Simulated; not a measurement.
**Sn: what changed settings do**

The task: vary one input for Sn at random, run each variation, and where one fails, undo its changes one group at a time.

Computed with an electronic-structure code (DFT PBE, scalar-relativistic, plane waves, PAW for the reference; the trials change it, as their inputs show, unless a step's input says otherwise).

13 further runs of the same task are left out: 1 that didn't finish, 12 set aside as unsound or not needed.

### Step 1. The system as given

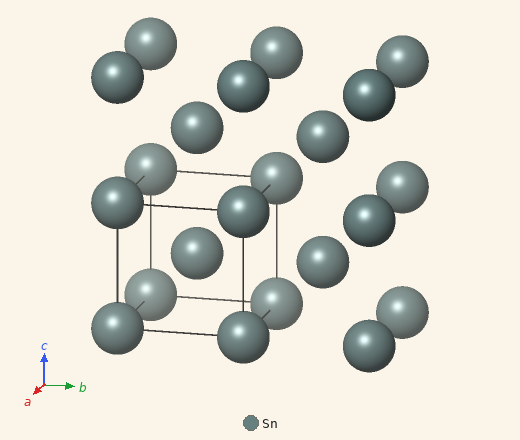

Start, viewed slightly off an axis; tin teal. 1×2×2 cells are drawn. Atoms on the faces are drawn again on the opposite ones. The cell drawn here is the conventional one.

As a file:

```
CELL_PARAMETERS angstrom
-1.89465 1.89465 1.89465
1.89465 -1.89465 1.89465
1.89465 1.89465 -1.89465
ATOMIC_POSITIONS crystal
Sn 0.00000 0.00000 0.00000
```

The structure comes from the Materials Project (structure only); it is used as listed.

### Step 2. The reference input

Input file input.yaml:

```yaml
crystal:
  lattice:
    - [-1.8946518192, 1.8946518192, 1.8946518192]
    - [1.8946518192, -1.8946518192, 1.8946518192]
    - [1.8946518192, 1.8946518192, -1.8946518192]
  atoms:
    - { symbol: Sn, position: [0.0, 0.0, 0.0] }
basis:
  ecutwfc: 420
kpoints:
  mp_grid: { grid: [6, 6, 6] }
hamiltonian:
  xc: pbe
scf:
  occupations: { method: gaussian, width: 0.1 }
output:
  forces: true
  stress: true
  eigenvalues: true
```

It was run beforehand and gave: -6024.1656 eV/atom at zero smearing, pressure 0.74 GPa, largest force 0.000 eV/Å, no gap on the mesh, in 6 SCF cycles and 2.9 s.

These settings were drawn at random to show what each does; none of the numbers is a converged property of the crystal. Energies are extrapolated to zero smearing. Many trials also carry a cap on SCF cycles, which stays when other changes are undone.

### Step 3. Trial 1

Input file input.yaml:

```yaml
crystal:
  lattice:
    - [-1.8946518192, 1.8946518192, 1.8946518192]
    - [1.8946518192, -1.8946518192, 1.8946518192]
    - [1.8946518192, 1.8946518192, -1.8946518192]
  atoms:
    - { symbol: Sn, position: [0.0, 0.0131950365, 0.0131950365] }
basis:
  ecutwfc: "9 Ha"
  ecutrho_ratio: 5
kpoints:
  mp_grid: { grid: [2, 2, 2], shift: [0.27, 0.47, 0.89] }
hamiltonian:
  xc: pbe
scf:
  occupations: { method: gaussian, width: 0.1 }
  mixing: { beta: 0.06, ndim: 1, preconditioner: kerker_dos }
  max_iter: 61
output:
  forces: true
  stress: true
  eigenvalues: true
accuracy: high
```

The run is started by

```console
dft run input.yaml --threads 1 --pin off --max-ram 1331MiB --backend cpu --events-out ev --progress --plain --runs-dir out
```

The program printed (excerpt; [...] marks lines left out):

```text
Warning: basis.ecutwfc = 244.902476213892 eV is below the records' recommended 420 eV, and the density's cutoff is lower with it unless basis.ecutrho_ratio is high enough to keep the records' density cutoff: compare with a run at a higher cutoff
Warning: basis.ecutrho_ratio = 5 (ecutrho = 1224.51238106946 eV) is below the records' recommended 1680 eV
Warning: crystal.symmetry: narrowed to the stabiliser of the k-point mesh — unitary ops 48 → 2; excluded 46 operations that carry the 2×2×2 mesh (shift [0.27, 0.47, 0.89]) neither onto itself nor onto its reverse (the run samples exactly the mesh kpoints.mp_grid names, as under [...]
Warning: RAYON_NUM_THREADS=1 ignored (pool sized by the plan → 1); use --threads N
[...]
Pseudopotentials: kind: paw
Pseudopotential: Sn, paw, valence charge 14, recommended cutoff 420 eV (normal), Sn.paw
Functional definition: PBE
[...]
Crystal: 1 atoms, lattice volume = 27.205 Å³
Basis set: ecut = 244.902476213892 eV, 225 PW (Γ), exchange–correlation on 48×48×48 points (8 copies of the dense FFT grid, shifted against one another)
Bands: 11, of which v1, the nominal top of the filled ones, is band 7 counted from 1 (6 counted from 0)
Symmetry: 2 space group operations
k-points: 8
[...]
SCF iter   1: F=—  HF=-6022.803199 eV  |F-HF|=—  |Δ(HF+E_count)|=         —  Δρ=1.61e-2  dr2=6.41e-2  ethr=1.77e-3  ⟨swp⟩=3.8  Hψ=464  notcnv=0
[...]
iteration 31: the SCF's residuals had fallen too slowly under its mixing. It goes on by minimising its free energy, and can end on another state than longer mixing would; under `scf.algorithm: density_mixing` no SCF does so, but by `scf.convergence.dm_fallback`
[...]
SCF iter  38: F=-6022.774180 eV  HF=-6022.774180 eV  |F-HF|=0.00e0  |Δ(HF+E_count)|=  9.09e-12  Δρ=7.45e-9  dr2=2.09e-14  ethr=1.00e-12  ⟨swp⟩=3.6  Hψ=333  notcnv=0
[...]
SCF converged after 38 iterations
Free energy (F): -6022.774180 eV
[...]
E sigma→0 (E₀):  -6022.764403 eV
Entropy (-TS):   -0.019554 eV (-19.554 meV/atom)
Fermi energy:    11.027467 eV
[...]
--- Forces (eV/Å), atoms counted from 1 ---
  atom   1  Sn     0.00000000     0.00000000     0.00000000
[...]
--- Stress (GPa, compression-positive) ---
       12.183527       1.891370       8.038600
        1.891370      -1.534767       3.984116
        8.038600       3.984116       0.284946
  P = ⅓ Tr σ = 3.6446 GPa (36.446 kbar)
--- Band table (eV; the first three rows and the last of 8) ---
  k-point 0: bands = ["-10.9543", "-10.9302", "-10.8269", "-10.8070", "-10.7219", "4.1180", "8.9782", "10.9635", "12.2255", "24.6980", "25.3837"]
[...]
```

Run time: 5 s. Hardware: 1 thread of an x86-64 CPU, shared host; peak memory 0.27 GiB.

The run converges in 38 SCF iterations on 8 irreducible k-points: energy 1.40 eV per atom above the reference, pressure 3.64 GPa, no gap on the mesh. It warns that the cutoff lies under the recommended one; that the mesh lowers the symmetry.

### Step 4. Trial 2

Input file input.yaml:

```yaml
crystal:
  lattice:
    - [-1.8946518192, 1.8946518192, 1.8946518192]
    - [1.8946518192, -1.8946518192, 1.8946518192]
    - [1.8946518192, 1.8946518192, -1.8946518192]
  atoms:
    - { symbol: Sn, position: [0.0, 0.0, 0.0], spin: 2.0 }
basis:
  ecutwfc: "21 Ry"
  ecutrho_ratio: 4
kpoints:
  mp_grid: { grid: [4, 4, 4], shift: [0, 0, 0.5] }
hamiltonian:
  xc: pbe
scf:
  occupations: { method: fermi_dirac, width: 0.035 }
  lower_state_search: "off"
output:
  forces: true
  stress: true
  eigenvalues: true
  populations: true
magnetization:
  spin_polarized: true
```

The run is started by

```console
dft run input.yaml --threads 1 --pin off --max-ram 1331MiB --backend cpu --events-out ev --progress --plain --runs-dir out
```

The program printed (excerpt; [...] marks lines left out):

```text
Warning: basis.ecutwfc = 285.71955558287397 eV is below the records' recommended 420 eV, and the density's cutoff is lower with it unless basis.ecutrho_ratio is high enough to keep the records' density cutoff: compare with a run at a higher cutoff
Warning: basis.ecutrho_ratio = 4 (ecutrho = 1142.8782223314959 eV) is below the records' recommended 1680 eV
Warning: crystal.symmetry: narrowed to the stabiliser of the k-point mesh — unitary ops 48 → 8; excluded 40 operations that carry a point of the 4×4×4 mesh (shift [0, 0, 0.5]) off the mesh (the run samples exactly the mesh kpoints.mp_grid names, as under crystal.symmetry.detect: false, [...]
Warning: RAYON_NUM_THREADS=1 ignored (pool sized by the plan → 1); use --threads N
[...]
Pseudopotentials: kind: paw
Pseudopotential: Sn, paw, valence charge 14, recommended cutoff 420 eV (normal), Sn.paw
Functional definition: PBE
[...]
Crystal: 1 atoms, lattice volume = 27.205 Å³
Basis set: ecut = 285.71955558287397 eV, 321 PW (Γ), exchange–correlation on 40×40×40 points (8 copies of the dense FFT grid, shifted against one another)
Bands: 12, of which v1, the nominal top of the filled ones, is band 7 counted from 1 (6 counted from 0)
Symmetry: 8 space group operations
k-points: 15 of 64
[...]
Starting moments: Σ|m| = 2 μB on 1 of 1 site
[...]
WARN: the starting moments were not kept: the SCF closed with an absolute magnetisation of 2.6e-5 μB, where they sum to 2 μB in size (1 site). That is at most 0.1 of that sum. Measured as dr2_m measures the in/out step, that magnetisation stands 9.2e-11 eV from none, at or under the [...]
SCF converged after 16 iterations
Magnetization: -0.0000 μB (7.0000 up, 7.0000 down)
Absolute magnetization: 0.0000 μB (∫|ρ↑−ρ↓|, with the PAW one-centre terms)
Spin contamination: 0.0000 ħ² per cell (⟨S²⟩ above its minimum at these occupations)
Per-site moments (μB) at R_I (Å): [(-1.681405088211389e-5, 1.3536737005717212)]
Free energy (F): -6024.029975 eV
[...]
E sigma→0 (E₀):  -6024.027470 eV
Entropy (-TS):   -0.005009 eV (-5.009 meV/atom)
Fermi energy:    10.751511 eV
[...]
--- Forces (eV/Å), atoms counted from 1 ---
  atom   1  Sn    -0.00000000     0.00000000     0.00000000
[...]
--- Stress (GPa, compression-positive) ---
        0.300288      -1.184008       0.000000
       -1.184008       0.300288       0.000000
        0.000000       0.000000       3.911331
  P = ⅓ Tr σ = 1.5040 GPa (15.040 kbar)
--- Band table (eV; the first three rows and the last of 30) ---
  k-point 0 ↑: bands = ["-10.7740", "-10.7378", "-10.7114", "-10.6266", "-10.6050", "0.1137", "16.3593", "17.6985", "18.3773", "21.0743", "21.3984", "22.6213"]
[...]
--- Löwdin populations: 1 site ---
  site symbol       q [e]    m [muB]
     0     Sn     13.9595    -0.0000
  spilling = 0.002893 (of n_electrons = 14.000000)
```

Run time: 6 s. Hardware: 1 thread of an x86-64 CPU, shared host; peak memory 0.27 GiB.

The run converges in 16 SCF iterations on 15 irreducible k-points: energy 138 meV per atom above the reference, pressure 1.50 GPa, no gap on the mesh, cell moment 0.00 μB. It warns that the cutoff lies under the recommended one; that the starting moments were lost; that the mesh lowers the symmetry.

### Step 5. Trial 3

Changes to input.yaml since step 2:

```diff
@@ -12,5 +12,7 @@
 hamiltonian:
-  xc: pbe
+  xc: lda
 scf:
   occupations: { method: gaussian, width: 0.1 }
+  algorithm: direct_min
+  max_iter: 53
 output:
```

The run is started by

```console
dft run input.yaml --threads 1 --pin off --max-ram 1331MiB --backend cpu --events-out ev --progress --plain --runs-dir out
```

The program printed (excerpt; [...] marks lines left out):

```text
Warning: RAYON_NUM_THREADS=1 ignored (pool sized by the plan → 1); use --threads N
[...]
Pseudopotentials: kind: paw
Pseudopotential: Sn, paw, valence charge 14, recommended cutoff 420 eV (normal), Sn.paw
Functional definition: SPW92
[...]
Crystal: 1 atoms, lattice volume = 27.205 Å³
Basis set: ecut = 420 eV, 555 PW (Γ)
Bands: 11, of which v1, the nominal top of the filled ones, is band 7 counted from 1 (6 counted from 0)
Symmetry: 48 space group operations
Space group: Im-3m (ITA 229), of the structure as read, at distance tolerance 3.0e-5 Å
k-points: 16 of 216
[...]
SCF iter   1: F=—  HF=-5879.498357 eV  |F-HF|=—  |Δ(HF+E_count)|=         —  Δρ=6.98e-3  dr2=5.99e-3  ethr=1.77e-3  ⟨swp⟩=10.6  Hψ=871  notcnv=0
[...]
SCF iter   5: F=-5879.495947 eV  HF=-5879.495947 eV  |F-HF|=1.64e-8  |Δ(HF+E_count)|=   1.52e-7  Δρ=7.85e-6  dr2=1.32e-8  ethr=5.33e-10  ⟨swp⟩=4.4  Hψ=499  notcnv=0
[...]
SCF converged after 5 iterations
Stability not checked: this state was not tested for a lower state beside it, because a direct minimisation reached the state, and no test of it is asked (direct_minimisation; see scf.lower_state_search)
Free energy (F): -5879.495947 eV
[...]
E sigma→0 (E₀):  -5879.494698 eV
Entropy (-TS):   -0.002497 eV (-2.497 meV/atom)
Fermi energy:    10.633244 eV
[...]
--- Forces (eV/Å), atoms counted from 1 ---
  atom   1  Sn     0.00000000    -0.00000000     0.00000000
[...]
--- Stress (GPa, compression-positive) ---
       -3.485486      -0.000000       0.000000
        0.000000      -3.485486       0.000000
        0.000000      -0.000000      -3.485486
  P = ⅓ Tr σ = -3.4855 GPa (-34.855 kbar)
--- Band table (eV; the first three rows and the last of 16) ---
  k-point 0: bands = ["-10.9430", "-10.9430", "-10.9430", "-10.8024", "-10.8024", "-0.6106", "18.3109", "18.3109", "18.3109", "22.7172", "22.7172"]
[...]
```

Wall time 4.9 s (1 thread of an x86-64 CPU, shared host); peak memory 0.27 GiB.

The run converges in 5 SCF iterations on 16 irreducible k-points: pressure -3.49 GPa, no gap on the mesh.

(Part 1 of 2 ends here.)
